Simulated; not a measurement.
**CdF2 (model structure) sheet: optical absorption**

Wanted: the polarisability per area and the absorbance of a CdF2 (model structure) sheet. The cell was made here by substitution or stacking, whether or not such a phase is known.

Main program and level: unnamed code; DFT, PBE, plane-wave PAW, default files, scalar-relativistic, independent-particle optical response without local fields.

### 1. Starting point

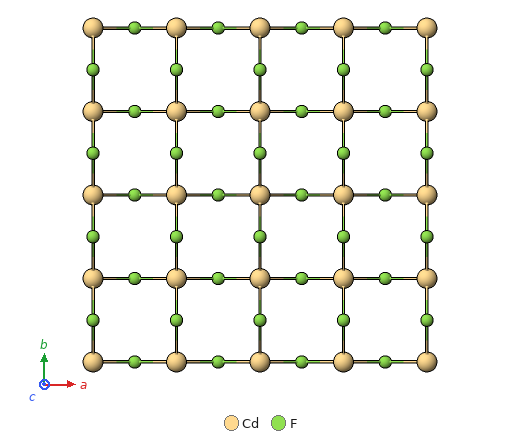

The starting structure, seen from above (cadmium orange, fluorine green). 4×4×1 cells are drawn. Some periodic images of atoms are drawn too.

The cell holds 3 atoms: 1 Cd and 2 F. Its edges and angles: a = 3.128 Å, b = 3.128 Å, c = 28.211 Å, α = 90.0°, β = 90.0°, γ = 90.0°. All Cl replaced by F in a single layer of CdCl2. Vacuum lies along c. The height across the vacuum is the one that the program set for its solve, not the one typed.

Structure file:

```cif
data_structure
_symmetry_space_group_name_H-M 'P 1'
_symmetry_Int_Tables_number 1
_cell_length_a 3.1281
_cell_length_b 3.1281
_cell_length_c 28.2114
_cell_angle_alpha 90.000
_cell_angle_beta 90.000
_cell_angle_gamma 90.000
_cell_volume 276.05
loop_
_atom_site_label
_atom_site_type_symbol
_atom_site_fract_x
_atom_site_fract_y
_atom_site_fract_z
_atom_site_occupancy
Cd1 Cd 0.00000 0.00000 0.33453 1
F2 F 0.50000 0.00000 0.29543 1
F3 F 0.00000 0.50000 0.37362 1
```

### 2. Relaxation

Spectra hang on bond lengths, so the cell is first brought to its minimum.

This step: DFT, PBE, plane-wave PAW, default files, scalar-relativistic, relaxation.

The input, input.yaml:

```yaml
crystal:
  lattice:
    - [3.12810118, 0.0, 0.0]
    - [0.0, 3.12810118, 0.0]
    - [0.0, 0.0, 18.87485745]
  atoms:
    - { symbol: Cd, position: [0.0, 0.0, 0.5] }
    - { symbol: F, position: [0.5, 0.0, 0.44157016] }
    - { symbol: F, position: [0.0, 0.5, 0.55842984] }
  periodic: [true, true, false]
kpoints:
  mp_grid: { grid: [7, 7, 1] }
scf:
  occupations: { method: fermi_dirac, width: 0.05 }
hamiltonian:
  xc: pbe
  pseudopotentials: { kind: paw }
output:
  forces: true
  stress: true
relax:
  f_tol: 0.02
  max_steps: 50
  cell: {}
```

Started as:

```sh
dft run input.yaml --threads 4 --pin off --max-ram 8192MiB --backend cpu --events-out ev --progress --plain --runs-dir out
```

Numbers of over 12 decimals in the logs are rounded to 6 here.

Output:

```text
Warning: crystal.periodic: the lattice vector that does not repeat stood 0.000° off the slab's normal, 18.875 Å along it as the deck builds it. The run solves the slab on a vector along the normal, 28.211 Å long, with every atom where it was (on the deck's vector they left 16.67 Å outside them, and the widest stretch free of ions among them is 1.10 Å). A fractional position that the run reports is one of the run's ce [...]
crystal.periodic: the lattice vector that does not repeat stood 0.000° off the slab's normal, 18.875 Å along it as the deck builds it. The run solves the slab on a vector along the normal, 28.211 Å long, with every atom where it was (on the deck's vector they left 16.67 Å outside them, and the widest stretch free of ions among them is 1.10 Å). A fractional position that the run reports is one of the run's cell, which [...]
Engine: dft, x86_64-unknown-linux-gnu
Pseudopotentials: kind: paw
Pseudopotential: Cd, paw, valence charge 20, recommended cutoff 420 eV (normal), Cd.paw
Pseudopotential: F, paw, valence charge 7, recommended cutoff 420 eV (normal), F.paw
Functional definition: PBE
  parameter kappa = 0.804
  parameter beta = 0.066725
  exchange = pbe_x(kappa = kappa, mu = beta*pi^2/3)
  correlation = pbe_c(beta = beta)
Crystal: 3 atoms, lattice volume = 276.049 Å³
Basis set: ecut = 420 eV, 5439 PW (Γ), exchange–correlation on 48×48×384 points (8 copies of the dense FFT grid, shifted against one another)
Bands: 21, of which v1, the nominal top of the filled ones, is band 17 counted from 1 (16 counted from 0)
Symmetry: 8 space group operations
Space group: P-4m2 (ITA 115), of the structure as read, at distance tolerance 6.5e-5 Å
k-points: 10 of 49
Non-local potential: Cd, projectors of the file, l = 0: 3, l = 1: 2, l = 2: 2, l = 3: 1
Non-local potential: F, projectors of the file, l = 0: 2, l = 1: 2, l = 2: 1
PAW form: soft (Blöchl's): semilocal exchange-correlation on the pseudo side does not see the compensation charge
PAW one-centre angular grid: Cd, 590 points (default); XC on 64 Gauss nodes
PAW one-centre angular grid: F, 110 points (default); XC on 64 Gauss nodes
Initial density: superposition of atomic densities (neutral atoms: chi_scale 0, normalization atom), corrected by the library's trained network
Initial wavefunctions: pseudopotential atomic-orbital guess
Functional: x = pbe(κ = 0.804, μ = 0.219515), c = pbe(β = 0.066725)
SCF iter   1: F=—  HF=-9869.498964 eV  |F-HF|=—  |Δ(HF+E_count)|=         —  Δρ=1.86e-3  dr2=8.80e-3  ethr=1.77e-3  ⟨swp⟩=10.9  Hψ=1454  notcnv=0
preconditioner: auto → none  [insulator: Δε(μ)=3.525 eV  Ē_g=15.502 eV  σ=0.050 eV  W_gap=1.00  n_scr=16 (ndim 8)  ℏωp=11.4 eV  f_vac=0.833  D(μ)=0.00/eV (n_scr^D=0)  ε∞_Penn≈1.5]
SCF iter   2: F=—  HF=-9869.497910 eV  |F-HF|=—  |Δ(HF+E_count)|=   1.05e-3  Δρ=1.20e-3  dr2=2.56e-3  ethr=2.59e-5  ⟨swp⟩=3.3  Hψ=595  notcnv=0
SCF iter   3: F=—  HF=-9869.497367 eV  |F-HF|=—  |Δ(HF+E_count)|=   5.44e-4  Δρ=2.74e-4  dr2=2.10e-4  ethr=7.52e-6  ⟨swp⟩=2.7  Hψ=406  notcnv=0
SCF iter   4: F=—  HF=-9869.497586 eV  |F-HF|=—  |Δ(HF+E_count)|=   2.19e-4  Δρ=9.80e-5  dr2=2.58e-5  ethr=6.17e-7  ⟨swp⟩=2.9  Hψ=431  notcnv=0
SCF iter   5: F=—  HF=-9869.497756 eV  |F-HF|=—  |Δ(HF+E_count)|=   1.70e-4  Δρ=1.92e-5  dr2=9.67e-7  ethr=7.58e-8  ⟨swp⟩=3.6  Hψ=464  notcnv=0
SCF iter   6: F=-9869.497767 eV  HF=-9869.497767 eV  |F-HF|=4.39e-8  |Δ(HF+E_count)|=   1.10e-5  Δρ=5.11e-6  dr2=3.01e-8  ethr=2.94e-10  ⟨swp⟩=8.8  Hψ=1181  notcnv=0
SCF 1 converged in 6 iterations: F = -9869.497767 eV  dr2 = 3.01e-8
  greatest PAW one-centre occupation: 1.001 electrons in one spin orbital (limit 2), on the Cd atom at site 0 (counted from 0), in its partial waves of l = 1
relax step   1: F+E_penalty+E_count = -9869.49776745 eV  Δ(F+E_penalty+E_count) = +0.000e0 eV  max|allowed force component| = 4.525e0 eV/Å  Δτ_max = 0.0000 Å  P = +21.019 N/m  Ω = 276.049 Å³  fix = [c, alpha, beta]  reactions: c +0.000 N/m  (6 SCF iters, dr2 threshold 1.00e-7 eV, accepted)
Crystal: 3 atoms, lattice volume = 303.738 Å³
Basis set: ecut = 420 eV, 6023 PW (Γ), exchange–correlation on 48×48×384 points (8 copies of the dense FFT grid, shifted against one another)
Initial density: handed on by an earlier stage of this run
Initial wavefunctions: those handed on with the density
iter 1 solved again at ethr=5.19e-4 eV; its pass at ethr=3.10e-3 eV (dr2=1.77e-1 eV) is discarded
SCF iter   1: F=—  HF=-9870.961856 eV  |F-HF|=—  |Δ(HF+E_count)|=         —  Δρ=9.79e-3  dr2=1.76e-1  ethr=5.19e-4  ⟨swp⟩=2.0  Hψ=1545  notcnv=0
preconditioner: auto → none  [insulator: Δε(μ)=3.452 eV  Ē_g=14.521 eV  σ=0.050 eV  W_gap=1.00  n_scr=16 (ndim 8)  ℏωp=10.9 eV  f_vac=0.832  D(μ)=0.00/eV (n_scr^D=0)  ε∞_Penn≈1.6]
SCF iter   2: F=—  HF=-9870.905720 eV  |F-HF|=—  |Δ(HF+E_count)|=   5.61e-2  Δρ=3.71e-3  dr2=2.55e-2  ethr=5.17e-4  ⟨swp⟩=3.9  Hψ=474  notcnv=0
SCF iter   3: F=—  HF=-9870.900234 eV  |F-HF|=—  |Δ(HF+E_count)|=   5.49e-3  Δρ=1.62e-3  dr2=3.11e-3  ethr=7.49e-5  ⟨swp⟩=2.8  Hψ=432  notcnv=0
SCF iter   4: F=—  HF=-9870.900096 eV  |F-HF|=—  |Δ(HF+E_count)|=   1.38e-4  Δρ=5.80e-4  dr2=2.61e-4  ethr=9.14e-6  ⟨swp⟩=3.0  Hψ=436  notcnv=0
SCF iter   5: F=—  HF=-9870.900349 eV  |F-HF|=—  |Δ(HF+E_count)|=   2.53e-4  Δρ=2.18e-4  dr2=4.18e-5  ethr=7.69e-7  ⟨swp⟩=2.4  Hψ=367  notcnv=0
SCF iter   6: F=—  HF=-9870.900390 eV  |F-HF|=—  |Δ(HF+E_count)|=   4.14e-5  Δρ=2.47e-5  dr2=8.75e-7  ethr=1.23e-7  ⟨swp⟩=3.2  Hψ=412  notcnv=0
SCF iter   7: F=-9870.900391 eV  HF=-9870.900391 eV  |F-HF|=2.46e-9  |Δ(HF+E_count)|=   1.19e-6  Δρ=3.78e-6  dr2=2.12e-8  ethr=8.82e-10  ⟨swp⟩=6.7  Hψ=949  notcnv=0
SCF 2 converged in 7 iterations: F = -9870.900391 eV  dr2 = 2.12e-8
  greatest PAW one-centre occupation: 1.000 electrons in one spin orbital (limit 2), on the Cd atom at site 0 (counted from 0), in its partial waves of l = 1
relax step   2: F+E_penalty+E_count = -9870.90039113 eV  Δ(F+E_penalty+E_count) = -1.403e0 eV  max|allowed force component| = 1.259e0 eV/Å  Δτ_max = 0.1105 Å  P = +6.967 N/m  Ω = 303.738 Å³  energy of the carried Pulay correction = -1.536e-2 eV  fix = [c, alpha, beta]  reactions: c +0.000 N/m  (7 SCF iters, dr2 threshold 3.00e-7 eV, accepted)
Crystal: 3 atoms, lattice volume = 326.287 Å³
Basis set: ecut = 420 eV, 6411 PW (Γ), exchange–correlation on 48×48×384 points (8 copies of the dense FFT grid, shifted against one another)
iter 1 solved again at ethr=6.85e-5 eV; its pass at ethr=3.10e-3 eV (dr2=2.33e-2 eV) is discarded
[...]
relax step   7: F+E_penalty+E_count = -9871.31084348 eV  Δ(F+E_penalty+E_count) = -1.567e-1 eV  max|allowed force component| = 6.935e-3 eV/Å  Δτ_max = 0.0000 Å  P = +2.337 N/m  Ω = 338.695 Å³  fix = [c, alpha, beta]  reactions: c +0.000 N/m  stress off target by 2.34e0 N/m on what of the cell is left free  SCF on the basis re-selected at this cell (its energy is not comparable with the rows above)  (8 SCF iters)
relax step   8: F+E_penalty+E_count = -9871.38656607 eV  Δ(F+E_penalty+E_count) = -7.572e-2 eV  max|allowed force component| = 2.306e-3 eV/Å  Δτ_max = 0.0676 Å  P = +1.515 N/m  Ω = 359.681 Å³  energy of the carried Pulay correction = -1.338e-2 eV  fix = [c, alpha, beta]  reactions: c +0.000 N/m  (6 SCF iters, dr2 threshold 3.00e-7 eV, accepted)
relax step   9: F+E_penalty+E_count = -9871.41259983 eV  Δ(F+E_penalty+E_count) = -2.603e-2 eV  max|allowed force component| = 6.006e-2 eV/Å  Δτ_max = 0.0976 Å  P = -0.159 N/m  Ω = 391.024 Å³  energy of the carried Pulay correction = -4.546e-2 eV  fix = [c, alpha, beta]  reactions: c -0.000 N/m  (6 SCF iters, dr2 threshold 3.00e-7 eV, accepted)
relax step  10: F+E_penalty+E_count = -9871.41278450 eV  Δ(F+E_penalty+E_count) = -1.847e-4 eV  max|allowed force component| = 1.926e-2 eV/Å  Δτ_max = 0.0089 Å  P = -0.054 N/m  Ω = 391.432 Å³  energy of the carried Pulay correction = -4.588e-2 eV  fix = [c, alpha, beta]  reactions: c -0.000 N/m  (5 SCF iters, dr2 threshold 2.25e-7 eV, accepted)
relax step  11: F+E_penalty+E_count = -9871.41269460 eV  Δ(F+E_penalty+E_count) = +8.990e-5 eV  max|allowed force component| = 2.289e-4 eV/Å  Δτ_max = 0.0040 Å  P = -0.001 N/m  Ω = 391.587 Å³  energy of the carried Pulay correction = -4.604e-2 eV  fix = [c, alpha, beta]  reactions: c -0.000 N/m  (6 SCF iters, dr2 threshold 4.90e-9 eV, accepted)
relax step  12: F+E_penalty+E_count = -9871.48386785 eV  Δ(F+E_penalty+E_count) = -7.117e-2 eV  max|allowed force component| = 7.796e-5 eV/Å  Δτ_max = 0.0000 Å  P = +0.720 N/m  Ω = 391.587 Å³  fix = [c, alpha, beta]  reactions: c +0.000 N/m  stress off target by 7.20e-1 N/m on what of the cell is left free  SCF on the basis re-selected at this cell (its energy is not comparable with the rows above)  (8 SCF iters)
relax step  13: F+E_penalty+E_count = -9871.49211623 eV  Δ(F+E_penalty+E_count) = -8.248e-3 eV  max|allowed force component| = 2.366e-2 eV/Å  Δτ_max = 0.0760 Å  P = +0.023 N/m  Ω = 413.595 Å³  energy of the carried Pulay correction = -1.170e-2 eV  fix = [c, alpha, beta]  reactions: c +0.000 N/m  (6 SCF iters, dr2 threshold 3.00e-7 eV, accepted)
relax step  14: F+E_penalty+E_count = -9871.49012182 eV  Δ(F+E_penalty+E_count) = +1.994e-3 eV  max|allowed force component| = 3.519e-4 eV/Å  Δτ_max = 0.0194 Å  P = +0.002 N/m  Ω = 417.282 Å³  energy of the carried Pulay correction = -1.424e-2 eV  fix = [c, alpha, beta]  reactions: c +0.000 N/m  (6 SCF iters, dr2 threshold 3.50e-8 eV, accepted)
relax step  15: F+E_penalty+E_count = -9871.50660546 eV  Δ(F+E_penalty+E_count) = -1.648e-2 eV  max|allowed force component| = 2.833e-4 eV/Å  Δτ_max = 0.0000 Å  P = +0.097 N/m  Ω = 417.282 Å³  fix = [c, alpha, beta]  reactions: c +0.000 N/m  stress off target by 9.69e-2 N/m on what of the cell is left free  SCF on the basis re-selected at this cell (its energy is not comparable with the rows above)  (7 SCF iters)
relax step  16: F+E_penalty+E_count = -9871.50561145 eV  Δ(F+E_penalty+E_count) = +9.940e-4 eV  max|allowed force component| = 1.365e-3 eV/Å  Δτ_max = 0.0130 Å  P = +0.006 N/m  Ω = 420.750 Å³  energy of the carried Pulay correction = -1.401e-3 eV  fix = [c, alpha, beta]  reactions: c +0.000 N/m  (6 SCF iters, dr2 threshold 1.58e-8 eV, accepted)
iter 1 solved again at ethr=8.43e-7 eV; its pass at ethr=3.10e-3 eV (dr2=2.87e-4 eV) is discarded
SCF iter   1: F=—  HF=-9871.506850 eV  |F-HF|=—  |Δ(HF+E_count)|=         —  Δρ=3.41e-5  dr2=6.72e-7  ethr=8.43e-7  ⟨swp⟩=3.7  Hψ=1912  notcnv=0
eigensolver tolerance schedule: the retry pair's looser diagonalisation over-reported the residual by 425.94 of it (diagonalisation noise at 0.13 of the residual, at the tolerance the schedule requests for it); recorded, not acted on — ethr = c·dr2/N_el stays at c = 1.0e-1
preconditioner: auto → Resta (q_TF=auto, 1.794 Å⁻¹)  ε∞=1.5  [insulator: Δε(μ)=3.823 eV  Ē_g=13.629 eV  σ=0.050 eV  W_gap=1.00  n_scr=44 (ndim 8)  ℏωp=9.2 eV  f_vac=0.850  D(μ)=0.00/eV (n_scr^D=0)  ε∞_Penn≈1.5  vacuum switching on, ρ_ref=1.3e-2 e/Å³]
SCF iter   2: F=—  HF=-9871.506981 eV  |F-HF|=—  |Δ(HF+E_count)|=   1.31e-4  Δρ=1.55e-5  dr2=3.01e-7  ethr=1.98e-9  ⟨swp⟩=3.3  Hψ=501  notcnv=0
SCF iter   3: F=—  HF=-9871.507046 eV  |F-HF|=—  |Δ(HF+E_count)|=   6.50e-5  Δρ=8.54e-6  dr2=4.79e-8  ethr=8.86e-10  ⟨swp⟩=2.1  Hψ=291  notcnv=0
SCF iter   4: F=—  HF=-9871.507085 eV  |F-HF|=—  |Δ(HF+E_count)|=   3.85e-5  Δρ=5.11e-7  dr2=6.34e-10  ethr=1.41e-10  ⟨swp⟩=2.6  Hψ=377  notcnv=0
SCF iter   5: F=—  HF=-9871.507085 eV  |F-HF|=—  |Δ(HF+E_count)|=   2.89e-7  Δρ=1.99e-7  dr2=4.47e-11  ethr=1.86e-12  ⟨swp⟩=3.1  Hψ=370  notcnv=0
SCF iter   6: F=-9871.507085 eV  HF=-9871.507085 eV  |F-HF|=1.84e-10  |Δ(HF+E_count)|=   1.70e-7  Δρ=4.08e-8  dr2=2.81e-12  ethr=1.00e-12  ⟨swp⟩=7.4  Hψ=1097  notcnv=0
SCF 17 converged in 6 iterations: F = -9871.507085 eV  dr2 = 2.81e-12
relax step  17: F+E_penalty+E_count = -9871.50708523 eV  Δ(F+E_penalty+E_count) = -1.474e-3 eV  max|allowed force component| = 1.376e-3 eV/Å  Δτ_max = 0.0000 Å  P = +0.013 N/m  Ω = 420.750 Å³  fix = [c, alpha, beta]  reactions: c +0.000 N/m  stress off target by 1.29e-2 N/m on what of the cell is left free  SCF on the basis re-selected at this cell (its energy is not comparable with the rows above)  (6 SCF iters)
basis re-selected at this cell: Δ(F+E_penalty+E_count) = -1.474e-3 eV, ΔP = +0.007 N/m vs the last step (what re-selecting the basis moved, of the pressure what is left beyond the Pulay correction that the steps carried, after the strain that the cell walked since its last selection, with what the two solves' SCF thresholds leave and, on support functions, any second-order correction that the steps lacked; it is no m [...]
SCF converged after 6 iterations
Free energy (F): -9871.507085 eV
Harris-Foulkes:  -9871.507085 eV  (|F-HF|=1.84e-10)
Internal energy: -9871.507085 eV  (E = F + TS)
E sigma→0 (E₀):  -9871.507085 eV
Fermi energy:    -6.473573 eV
--- Per-component energies (eV) ---
  E_band       = -982.745070
  E_kinetic    = 915.551988
  E_local      = -48699.844757  (includes V_loc(G=0)·N_el)
  E_nonlocal   = 183.463709
  E_hartree    = 23858.786698
  E_xc         = -334.144999
  E_vxc        = -423.104758  (∫ρ·V_xc dr)
  E_paw        = -4486.857630  (= ΣΔE_a)
  E_vpaw       = -676.388814  (= ΣTr[D̂ρ^β])
  E_aug_tail   = 0.004096  (compensation charges beyond the density's cutoff)
  E_ewald      = 18691.533810
  E_smearing   = -0.000000  (= −TS)
  E_closure    = -0.000000  (closes the sum)
  Σ components = -9871.507085   (vs F -9871.507085, Δ=0.00e0)
--- Forces (eV/Å), atoms counted from 1 ---
  atom   1  Cd     0.00000000     0.00000000     0.00000000
  atom   2  F      0.00000000     0.00000000     0.00137562
  atom   3  F      0.00000000     0.00000000    -0.00137562
  max |Σ_I F_I| component: 1.63e-16 eV/Å
--- 2D stress c σ (N/m, compression-positive) ---
        0.012866      -0.000000      -0.000000
       -0.000000       0.012866       0.000000
       -0.000000       0.000000       0.000000
  P = ½ c Tr σ = 0.0129 N/m
--- Relaxed structure (13 steps of the walk, 13 accepted, 4 SCFs on fresh bases) ---
  F+E_penalty+E_count = -9871.50708523 eV   max|allowed force component| = 1.376e-3 eV/Å   (the final SCF, on the basis selected at the relaxed cell)
  cell:  # Å, volume = 420.7501 Å³
    - [3.861888, 0, 0]
    - [0, 3.861888, 0.0]
    - [0, 0.0, 28.211420]
  atoms:
    - { symbol: Cd, position: [0, 0, 0.334525] }
    - { symbol: F, position: [0.500000, 0, 0.301332] }
    - { symbol: F, position: [0, 0.500000, 0.367718] }
```

Run time: 16 s. Hardware: 4 threads of Intel Xeon Platinum 8559C (Emerald Rapids), shared host; peak memory 0.65 GiB.

With the open boundary the program solves in a cell lengthened to 28.2 Å along the normal; volumes below are of that cell.

Step by step:

| step | energy less that of the first step (eV) | largest force component (eV/Å) | volume (Å³) |
| --- | --- | --- | --- |
| 1 | 0.0000 | 4.5251 | 276.05 |
| 2 | -1.4026 | 1.2588 | 303.74 |
| 3 | -1.6333 | 0.3303 | 326.29 |
| 4 | -1.6527 | 0.0777 | 342.06 |
| 5 | -1.6558 | 0.0499 | 339.14 |
| 6 | -1.6564 | 0.0001 | 338.69 |
| 7* | -1.8131 | 0.0069 | 338.69 |
| 8 | -1.8888 | 0.0023 | 359.68 |
| 9 | -1.9148 | 0.0601 | 391.02 |
| 10 | -1.9150 | 0.0193 | 391.43 |
| 11 | -1.9149 | 0.0002 | 391.59 |
| 12* | -1.9861 | 0.0001 | 391.59 |
| 13 | -1.9943 | 0.0237 | 413.59 |
| 14 | -1.9924 | 0.0004 | 417.28 |
| 15* | -2.0088 | 0.0003 | 417.28 |
| 16 | -2.0078 | 0.0014 | 420.75 |
| 17* | -2.0093 | 0.0014 | 420.75 |

Relaxation steps marked * repeat the geometry before them on a plane-wave basis chosen anew for their cell, so energy and pressure can jump there.

The run keeps the 8 symmetry operations that it works with, so distortions that break them were not tested.

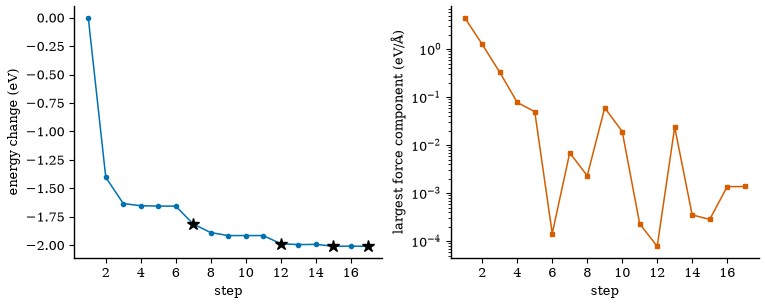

Energy and largest force along the relaxation. Stars mark steps on a basis chosen anew.

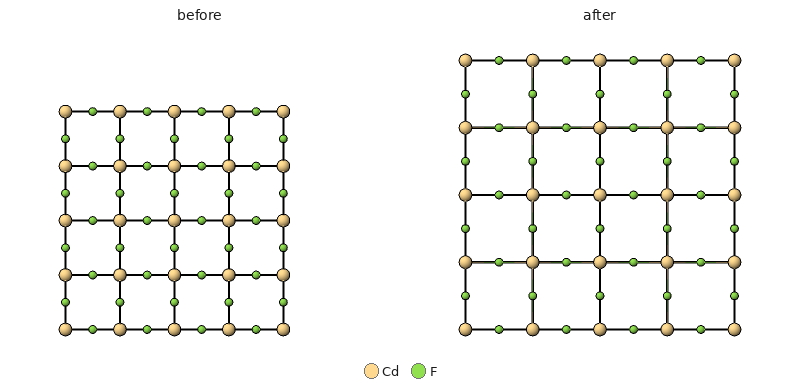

Before and after, at one scale.

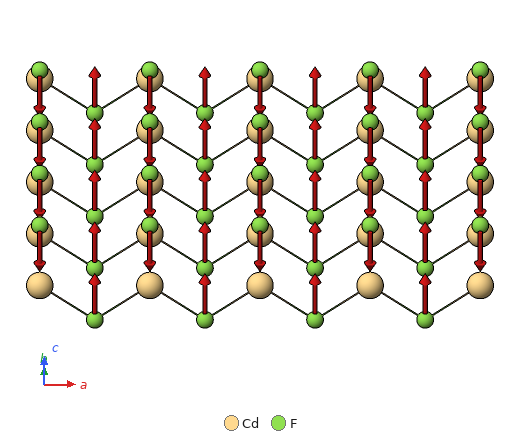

Displacements in the relaxation, exaggerated, measured against the changing cell; the longest in the cell stands for 0.17 Å. 4×4×1 cells are drawn. Some periodic images of atoms are drawn too.

| cell as run | before | after | change |
| --- | --- | --- | --- |
| a (Å) | 3.128 | 3.862 | +23.5 % |
| b (Å) | 3.128 | 3.862 | +23.5 % |

The atoms that moved most (Å, along periodic axes as changes of fractional coordinates times the final cell, across vacuum about the mean position):

| atom | dx | dy | dz | length |
| --- | --- | --- | --- | --- |
| F3 | 0.000 | 0.000 | -0.166 | 0.166 |
| F2 | 0.000 | 0.000 | 0.166 | 0.166 |

Final coordinates:

```xyz
3
Lattice="3.8619 0.0000 0.0000 0.0000 3.8619 0.0000 0.0000 0.0000 28.2114" Properties=species:S:1:pos:R:3
Cd    0.0000    0.0000    9.4374
F     1.9309    0.0000    8.5010
F     0.0000    1.9309   10.3738
```

The relaxation ends with a largest force component of 0.0014 eV/Å.

(Continued in part 2 of 2.)

[Logs are printed without paths, hosts, clocks, repeated set-up lines and the standing remarks that a program may print on its own settings, such as how far it seeks lower states.]

[Hosts, paths, dates, database ids (printed as entryN), source tags and the programs' standing remarks are cut or masked in the printed files.]
